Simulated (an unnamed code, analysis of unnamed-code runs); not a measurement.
**Al2O3 (R-3c):V_Al (0), patterns of moments**

Aim: which arrangement of moments on the neighbours of V_Al in Al2O3 (R-3c) lies lowest at charge 0? Model: a cell of 80 host atoms with 1 Al taken out, one relaxed structure.

Main program and level: unnamed code; plane-wave PAW DFT, PBE; single point of a defect supercell from a chosen pattern of moments, total moment held; PAW set soft_1.

## (1) The structure

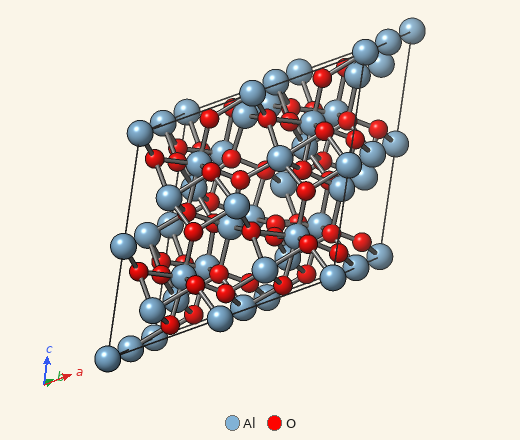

The cell as given, slightly off an axis (aluminium light blue, oxygen red). Bonds to atoms that aren't drawn are left out. Some periodic images of atoms are drawn too.

The cell holds 79 atoms: 31 Al and 48 O. Cell: a = 10.361 Å, b = 10.361 Å, c = 10.361 Å, α = 55.3°, β = 55.3°, γ = 55.3°. It derives from Al2O3 (space group R-3c). Nearest the centre at fractional (0.426, 0.426, 0.426): O25 at 2.04 Å, O19 at 2.05 Å, O48 at 2.05 Å, O24 at 2.13 Å, O46 at 2.13 Å, O17 at 2.13 Å, Al1 at 2.52 Å, Al62 at 2.73 Å.

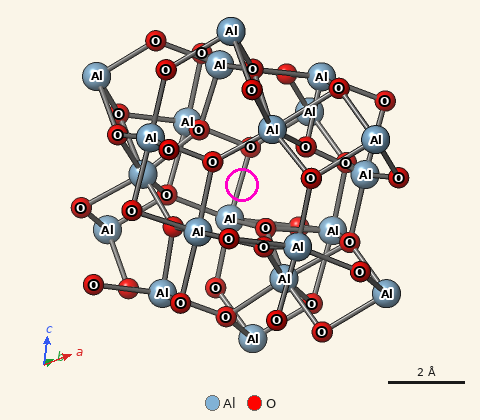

The atoms within 5 Å of the centre. A ring marks the centre wherever it is empty.

The cell's shortest repeat is 9.6 Å.

## (2) The first start

Dangling bonds can carry their moments parallel or opposed, and an SCF tends to stay where it starts, so several patterns are tried without symmetry.

Starting moments of +1, −1 or 0 μB sit on O25, O19, O48 and O24; their sum is held.

signs.q0_M3.pbe.0/input.yaml

```yaml
crystal:
  lattice:
    - [4.80788353, 2.77583285, 8.7484142]
    - [-4.80788353, 2.77583285, 8.7484142]
    - [0.0, -5.5516657, 8.7484142]
  atoms:
    - { symbol: Al, position: [0.33038707809, 0.32926692034, 0.3304256863] }
    - { symbol: Al, position: [0.07431461969, 0.07313910391, 0.07431982786] }
[... 2 atom lines left out ...]
    - { symbol: O, position: [0.47205652074, 0.12471546005, 0.27913577833] }
[... 2 atom lines left out ...]
    - { symbol: O, position: [0.1258712518, 0.27789527142, 0.4720763423] }
    - { symbol: O, position: [0.27914205176, 0.47090902924, 0.12587845653] }
    - { symbol: Al, position: [0.3250796598, 0.32064401962, 0.82628794123] }
[... 2 atom lines left out ...]
    - { symbol: Al, position: [0.17217163149, 0.17452506683, 0.67977079662] }
[... 1 atom line left out ...]
    - { symbol: O, position: [0.47136255812, 0.12427267024, 0.77876575034] }
    - { symbol: O, position: [0.02758889103, 0.37501751402, 0.72180090078] }
    - { symbol: O, position: [0.37005099926, 0.20816726688, 0.53463563871] }
[... 1 atom line left out ...]
    - { symbol: O, position: [0.25918165889, 0.47425982137, 0.6440262653], spin: -1.0 }
    - { symbol: Al, position: [0.32179887274, 0.8250922678, 0.3250614842] }
[... 2 atom lines left out ...]
    - { symbol: Al, position: [0.17568225294, 0.67863743074, 0.17220586459] }
    - { symbol: O, position: [0.20930853549, 0.53348225124, 0.3700883641], spin: 0.0 }
    - { symbol: O, position: [0.4754451305, 0.64281953992, 0.25924839854], spin: 1.0 }
[... 1 atom line left out ...]
    - { symbol: O, position: [0.37615758015, 0.72066029323, 0.02760818499] }
    - { symbol: O, position: [0.12536824615, 0.77765957843, 0.47136932049] }
[... 3 atom lines left out ...]
    - { symbol: Al, position: [0.08406626975, 0.56964835459, 0.56671635338] }
    - { symbol: Al, position: [0.17693713015, 0.67664247458, 0.67693265225] }
[... 3 atom lines left out ...]
    - { symbol: O, position: [0.3760771048, 0.72009525712, 0.52674462734] }
[... 2 atom lines left out ...]
    - { symbol: Al, position: [0.82629124345, 0.32394545613, 0.32174485268] }
[... 2 atom lines left out ...]
    - { symbol: Al, position: [0.67979658571, 0.17093389434, 0.17574918425] }
    - { symbol: O, position: [0.7217690336, 0.02643971059, 0.37619483514] }
[... 1 atom line left out ...]
    - { symbol: O, position: [0.53462505997, 0.36889768247, 0.20933756627] }
[... 1 atom line left out ...]
    - { symbol: O, position: [0.64397189751, 0.25814194876, 0.47530063811], spin: 1.0 }
    - { symbol: O, position: [0.77880615537, 0.47019793236, 0.12535960492] }
[... 2 atom lines left out ...]
    - { symbol: Al, position: [0.56667084459, 0.08299905055, 0.57078258995] }
    - { symbol: Al, position: [0.6769597269, 0.17582986052, 0.67774499043] }
[... 2 atom lines left out ...]
    - { symbol: O, position: [0.52675798518, 0.37493157885, 0.72124501872] }
[... 5 atom lines left out ...]
    - { symbol: Al, position: [0.57077297832, 0.56553164725, 0.08412096532] }
    - { symbol: Al, position: [0.67774964026, 0.67581523197, 0.17693547406] }
    - { symbol: O, position: [0.72130248094, 0.5256186392, 0.37602656667] }
[... 7 atom lines left out ...]
    - { symbol: Al, position: [0.57419268138, 0.57301109302, 0.57414002837] }
[... 2 atom lines left out ...]
    - { symbol: O, position: [0.97070071201, 0.62510802554, 0.77965302546] }
[... 2 atom lines left out ...]
    - { symbol: O, position: [0.62627848287, 0.77853968825, 0.97068900183] }
    - { symbol: O, position: [0.77962934376, 0.96966288134, 0.62622213372] }
  host:
    repeats: [2, 2, 2]
    atoms:
      - { symbol: Al, position: [0.64788771, 0.64788771, 0.64788771] }
      - { symbol: Al, position: [0.85211229, 0.85211229, 0.85211229] }
      # ... 8 more atoms of the perfect host
  symmetry: { detect: false }
basis:
  ecutwfc: 420
  xc_grid: 2
hamiltonian:
  xc: pbe
  pseudopotentials: { kind: paw, paw: { folder: soft_1 } }
kpoints:
  mp_grid: { grid: [1, 1, 1] }
magnetization:
  spin_polarized: true
  initial_magnetization: 1
  spin_locking: { lock_magnetization: hard }
scf:
  occupations: { method: fermi_dirac, width: 0.01 }
  max_iter: 80
  lower_state_search: "off"
output:
  forces: true
```

Started as:

```sh
$ dft run input.yaml --threads 4 --pin off --max-ram 7536MiB --backend cpu --events-out ev --progress --plain --runs-dir out
```

Numbers of over 12 decimals in the logs are rounded to 6 here.

The log of the run:

```text
[... repeated set-up lines and file paths are left out, and long positions are rounded to six places ...]
Engine: dft, aarch64-unknown-linux-gnu
Pseudopotentials: kind: paw
Pseudopotential: Al, paw, valence charge 3, recommended cutoff 420 eV (normal), soft_1/Al.paw
Pseudopotential: O, paw, valence charge 6, recommended cutoff 420 eV (normal), soft_1/O.paw
Functional definition: PBE
  parameter kappa = 0.804
  parameter beta = 0.066725
  exchange = pbe_x(kappa = kappa, mu = beta*pi^2/3)
  correlation = pbe_c(beta = beta)
Crystal: 79 atoms, lattice volume = 700.532 Å³
Basis set: ecut = 420 eV, 13721 PW (Γ), exchange–correlation on 144×144×144 points (8 copies of the dense FFT grid, shifted against one another)
Bands: 270, of which v1, the nominal top of the filled ones, is band 191 counted from 1 (190 counted from 0)
Symmetry: 1 space group operations
k-points: 1
Non-local potential: Al, projectors of the file, l = 0: 2, l = 1: 2, l = 2: 1
Non-local potential: O, projectors of the file, l = 0: 2, l = 1: 2, l = 2: 1
PAW form: soft (Blöchl's): semilocal exchange-correlation on the pseudo side does not see the compensation charge
PAW one-centre angular grid: Al, 110 points (default); XC on 64 Gauss nodes
PAW one-centre angular grid: O, 110 points (default); XC on 64 Gauss nodes
Initial density: superposition of atomic densities (chi_scale 0.1, normalization cell, long waves kept (reshape's long-wave potential 0.15 eV rms))
Starting moments: Σ|m| = 3 μB on 3 of 79 sites
Initial wavefunctions: pseudopotential atomic-orbital guess
Functional: x = pbe(κ = 0.804, μ = 0.219515), c = pbe(β = 0.066725)
SCF iter   1: F=—  HF=-44035.294928 eV  |F-HF|=—  |Δ(HF+E_count)|=         —  Δρ=6.62e-2 (↑6.53e-2 ↓6.62e-2)  dr2=1.12e2  dr2_m=9.68e-1  M=1.000 μB ∫|m|=2.927 μB  β_m=0.30  ethr=3.10e-3  ⟨swp⟩=6.0  Hψ=2292  notcnv=0  defer=89
preconditioner: auto → Resta (q_TF=auto, 2.465 Å⁻¹)  ε∞=3.3  [insulator: Δε(μ)=0.648 eV  Ē_g=17.934 eV  σ=0.010 eV  W_gap=1.00  n_scr=174 (ndim 8)  ℏωp=27.4 eV  f_vac=0.000  D(μ)=0.00/eV (n_scr^D=0)  ε∞_Penn≈3.3]
spin=Collinear: Resta preconditioning applied to the charge; magnetization (m = ρ↑ − ρ↓) channel mixes plain (no charge-response kernel on spin).
SCF iter   2: F=—  HF=-44013.348149 eV  |F-HF|=—  |Δ(HF+E_count)|=    2.19e1  Δρ=4.26e-2 (↑3.58e-2 ↓4.26e-2)  dr2=3.92e1  dr2_m=1.93e0  M=1.000 μB ∫|m|=1.551 μB  β_m=0.30  ethr=3.10e-3  ⟨swp⟩=3.0  Hψ=987  notcnv=0  defer=150
SCF iter   3: F=—  HF=-44009.935006 eV  |F-HF|=—  |Δ(HF+E_count)|=    3.41e0  Δρ=2.63e-2 (↑2.42e-2 ↓2.63e-2)  dr2=1.60e1  dr2_m=3.89e-1  M=1.000 μB ∫|m|=2.724 μB  β_m=0.30  ethr=3.10e-3  ⟨swp⟩=2.0  Hψ=687  notcnv=0  defer=150
SCF iter   4: F=—  HF=-44007.561183 eV  |F-HF|=—  |Δ(HF+E_count)|=    2.37e0  Δρ=1.56e-2 (↑1.53e-2 ↓1.56e-2)  dr2=3.05e0  dr2_m=1.59e-1  M=1.000 μB ∫|m|=2.661 μB  β_m=0.30  ethr=3.10e-3  ⟨swp⟩=3.0  Hψ=959  notcnv=0  defer=150
SCF iter   5: F=—  HF=-44007.950103 eV  |F-HF|=—  |Δ(HF+E_count)|=   3.89e-1  Δρ=2.84e-2 (↑1.81e-2 ↓2.84e-2)  dr2=1.55e1  dr2_m=1.11e0  M=1.000 μB ∫|m|=1.621 μB  β_m=0.30  ethr=8.02e-4  ⟨swp⟩=3.0  Hψ=692  notcnv=0  defer=150
SCF iter   6: F=—  HF=-44007.881975 eV  |F-HF|=—  |Δ(HF+E_count)|=   6.81e-2  Δρ=2.47e-2 (↑1.93e-2 ↓2.47e-2)  dr2=1.56e1  dr2_m=6.77e-1  M=1.000 μB ∫|m|=1.603 μB  β_m=0.30  ethr=8.02e-4  ⟨swp⟩=3.0  Hψ=636  notcnv=0  defer=148
SCF iter   7: F=—  HF=-44007.554234 eV  |F-HF|=—  |Δ(HF+E_count)|=   3.28e-1  Δρ=1.06e-2 (↑9.10e-3 ↓1.06e-2)  dr2=2.58e0  dr2_m=2.50e-1  M=1.000 μB ∫|m|=2.643 μB  β_m=0.30  ethr=8.02e-4  ⟨swp⟩=2.0  Hψ=394  notcnv=0  defer=148
SCF iter   8: F=—  HF=-44007.605280 eV  |F-HF|=—  |Δ(HF+E_count)|=   5.10e-2  Δρ=1.25e-2 (↑1.25e-2 ↓1.17e-2)  dr2=4.22e0  dr2_m=3.50e-1  M=1.000 μB ∫|m|=2.770 μB  β_m=0.30  ethr=6.78e-4  ⟨swp⟩=1.0  Hψ=507  notcnv=0  defer=148
SCF iter   9: F=—  HF=-44007.468515 eV  |F-HF|=—  |Δ(HF+E_count)|=   1.37e-1  Δρ=6.57e-3 (↑6.57e-3 ↓4.53e-3)  dr2=3.65e-1  dr2_m=1.29e-1  M=1.000 μB ∫|m|=2.738 μB  β_m=0.30  ethr=6.78e-4  ⟨swp⟩=1.5  Hψ=397  notcnv=0  defer=148
Mixer restart at iter 9: flushing history
spin-set hold released at iteration 9 (site moments contracting): the magnetisation degrees of freedom join the quasi-Newton model from the next iteration; the mixer history was flushed
[...]
SCF iter  23: F=—  HF=-44007.555271 eV  |F-HF|=—  |Δ(HF+E_count)|=   3.75e-7  Δρ=2.45e-5 (↑1.32e-5 ↓2.45e-5)  dr2=6.43e-6  dr2_m=1.40e-6  M=1.000 μB ∫|m|=2.892 μB  β_m=0.32  ethr=3.93e-9  ⟨swp⟩=2.0  Hψ=394  notcnv=0  defer=148
SCF iter  24: F=—  HF=-44007.555271 eV  |F-HF|=—  |Δ(HF+E_count)|=   3.98e-7  Δρ=8.36e-6 (↑8.36e-6 ↓7.07e-6)  dr2=9.99e-7  dr2_m=2.23e-7  M=1.000 μB ∫|m|=2.892 μB  β_m=0.34  ethr=1.69e-9  ⟨swp⟩=2.0  Hψ=395  notcnv=0  defer=148
iter 25 did not close the SCF: its close was put off for a magnetic moment that had not settled (scf_convergence_deferred on its scf_iter line)
SCF iter  25: F=-44007.555271 eV  HF=-44007.555271 eV  |F-HF|=8.56e-9  |Δ(HF+E_count)|=   1.21e-7  Δρ=2.79e-6 (↑1.30e-6 ↓2.79e-6)  dr2=8.54e-8  dr2_m=1.43e-8  M=1.000 μB ∫|m|=2.893 μB  β_m=0.47  ethr=2.62e-11  ⟨swp⟩=2.5  Hψ=1691  notcnv=0
iter 26 did not close the SCF: its close was put off for a magnetic moment that had not settled (scf_convergence_deferred on its scf_iter line)
SCF iter  26: F=-44007.555271 eV  HF=-44007.555272 eV  |F-HF|=5.17e-8  |Δ(HF+E_count)|=   2.66e-8  Δρ=2.69e-6 (↑9.85e-7 ↓2.69e-6)  dr2=8.66e-8  dr2_m=1.27e-8  M=1.000 μB ∫|m|=2.893 μB  β_m=0.47  ethr=2.24e-11  ⟨swp⟩=2.0  Hψ=1230  notcnv=0
SCF iter  27: F=—  HF=-44007.555272 eV  |F-HF|=—  |Δ(HF+E_count)|=   1.38e-8  Δρ=4.00e-6 (↑1.82e-6 ↓4.00e-6)  dr2=1.65e-7  dr2_m=3.10e-8  M=1.000 μB ∫|m|=2.893 μB  β_m=0.35  ethr=2.24e-11  ⟨swp⟩=2.0  Hψ=559  notcnv=0  defer=148
iter 28 did not close the SCF: its close was put off for a magnetic moment that had not settled (scf_convergence_deferred on its scf_iter line)
SCF iter  28: F=-44007.555271 eV  HF=-44007.555272 eV  |F-HF|=3.14e-8  |Δ(HF+E_count)|=   1.91e-9  Δρ=1.87e-6 (↑1.13e-6 ↓1.87e-6)  dr2=4.13e-8  dr2_m=7.81e-9  M=1.000 μB ∫|m|=2.893 μB  β_m=0.50  ethr=2.24e-11  ⟨swp⟩=1.0  Hψ=940  notcnv=0
SCF iter  29: F=-44007.555272 eV  HF=-44007.555272 eV  |F-HF|=4.03e-9  |Δ(HF+E_count)|=  4.37e-11  Δρ=6.33e-7 (↑4.91e-7 ↓6.33e-7)  dr2=5.49e-9  dr2_m=1.10e-9  M=1.000 μB ∫|m|=2.893 μB  ethr=1.08e-11  ⟨swp⟩=1.0  Hψ=940  notcnv=0
SCF 1 converged in 29 iterations: F = -44007.555272 eV  dr2 = 5.49e-9
[...]
SCF converged after 29 iterations
Stability checked in part: among states of this total moment the steps that led to this state did not find it unstable. No probe was made; neither looks for a lower state of another moment (fixed_total_moment; see scf.lower_state_search)
Magnetization: 1.0000 μB (191.0000 up, 190.0000 down)
Absolute magnetization: 2.8975 μB (∫|ρ↑−ρ↓|, with the PAW one-centre terms)
Spin contamination: 0.9991 ħ² per cell (⟨S²⟩ above its minimum at these occupations)
Per-site moments (μB) at R_I (Å): [(-0.000696405, 0.782665), (-6.624250541189623e-5, 0.770565), (-7.4452739362613215e-6, 0.771185), [... 76 left out ...]
Free energy (F): -44007.555272 eV
Harris-Foulkes:  -44007.555272 eV  (|F-HF|=4.03e-9)
Internal energy: -44007.551732 eV  (E = F + TS)
E sigma→0 (E₀):  -44007.553502 eV
Entropy (-TS):   -0.003540 eV (-0.045 meV/atom)
Fermi energy:    7.345816 (↑ 7.343799, ↓ 7.345827) eV
--- Per-component energies (eV) ---
  E_band       = 292.305146
  E_kinetic    = 9053.350888
  E_local      = -16167.880463  (includes V_loc(G=0)·N_el)
  E_nonlocal   = 2796.130307
  E_hartree    = 6111.481045
  E_xc         = -4681.570720
  E_vxc        = -5394.524585  (∫ρ·V_xc dr)
  E_paw        = -22385.561485  (= ΣΔE_a)
  E_vpaw       = -2217.770758  (= ΣTr[D̂ρ^β])
  E_aug_tail   = 0.037851  (compensation charges beyond the density's cutoff)
  E_ewald      = -18733.539155
  E_smearing   = -0.003540  (= −TS)
  E_closure    = 0.000000  (closes the sum)
  Σ components = -44007.555272   (vs F -44007.555272, Δ=0.00e0)
--- Forces (eV/Å), atoms counted from 1 ---
  atom   1  Al    -0.09086360    -0.09319701    -0.03988162
  atom   2  Al     0.01510713    -0.01373937     0.00574390
  [... 14 atoms left out ...]
  atom  17  O      0.03967149     0.07244650     0.00040061
  [... 1 atom left out ...]
  atom  19  O     -0.14920528    -0.04150465     0.05376858
  [... 4 atoms left out ...]
  atom  24  O      0.05327565    -0.09525860    -0.00176123
  atom  25  O      0.11100819     0.12245351     0.07355373
  [... 6 atoms left out ...]
  atom  32  Al     0.03955516     0.02740733    -0.03008433
  [... 13 atoms left out ...]
  atom  46  O     -0.07901704     0.02587872    -0.02984013
  [... 1 atom left out ...]
  atom  48  O      0.01307401     0.00912019     0.01098484
  [... 3 atoms left out ...]
  atom  52  Al    -0.04572776     0.05481399     0.01192302
  [... 9 atoms left out ...]
  atom  62  Al    -0.04461721     0.03936447     0.03692028
  [... 17 atoms left out ...]
  max |Σ_I F_I| component: 1.25e-5 eV/Å
```

Run time: 19 s. Hardware: 4 threads of Arm Neoverse V2, shared host; peak memory 1.3 GiB; 73 s of CPU time.

In the SCF lines HF is the Harris–Foulkes energy and dr2 the Hartree energy of the density residual, in eV; the loop may stop once dr2 is under the threshold and the program's other checks hold. Hψ counts applications of the Hamiltonian.

Forces of up to 0.18 eV/Å remain, so this geometry is not at rest at this level.

## (3) All starts

The runs differ in the starting moments and the total held.

```csv
functional,start,total (μB),E = F + TS over the lowest (eV),O25,O19,O48,O24,∫|m| (μB)
PBE,1 -1 1 0,1,0.111,0.37,-0.35,0.34,-0.15,2.90
PBE,1 1 -1 0,1,0.112,0.34,0.37,-0.35,0.19,2.90
PBE,0 1 0 0,1,0.112,0.36,0.36,0.36,-0.16,2.85
PBE,0 1 1 1,3,0.000,0.37,0.37,0.37,0.19,3.22
PBE,1 1 1 0,3,0.000,0.37,0.37,0.37,0.19,3.22
PBE,0 0 0 1,1,0.133,0.36,0.35,-0.35,0.20,2.82
```

## (4) What came out

- lowest total moment (PBE): 3 μB
- next total moment (PBE): 1 μB, 0.111 eV higher

In words: Under PBE the 6 starts end in 3 distinct energies; a total of 3 μB lies lowest, 0.111 eV under 1 μB. In the lowest state the spheres of these neighbours hold 1.30 of the 3 μB, so most of the spin lies outside them or farther off. All runs stand on the structure relaxed at a total moment of 3 μB, which favours that state; relaxing each could change the order of states within some tenths of an eV. The smearing term reaches 19 meV, since levels at the Fermi energy are partly filled, so differences of that size aren't settled. What this leaves open: sampling at the zone centre alone can move energies of charged and open-shell states by tenths of an eV or more in cells of this size; PBE makes the gap too small and tends to spread out bound carriers; force components of up to 0.15 eV/Å remain in a run at the final settings.

[Logs are printed without paths, hosts, clocks, repeated set-up lines and the standing remarks that a program may print on its own settings, such as how far it seeks lower states.]

[Hosts, paths, dates, database ids (printed as entryN), source tags and the programs' standing remarks are cut or masked in the printed files.]

[For some hosts the program warned that the k-mesh of the response run may be too coarse for force constants and the static dielectric constant; such warnings are not shown here.]
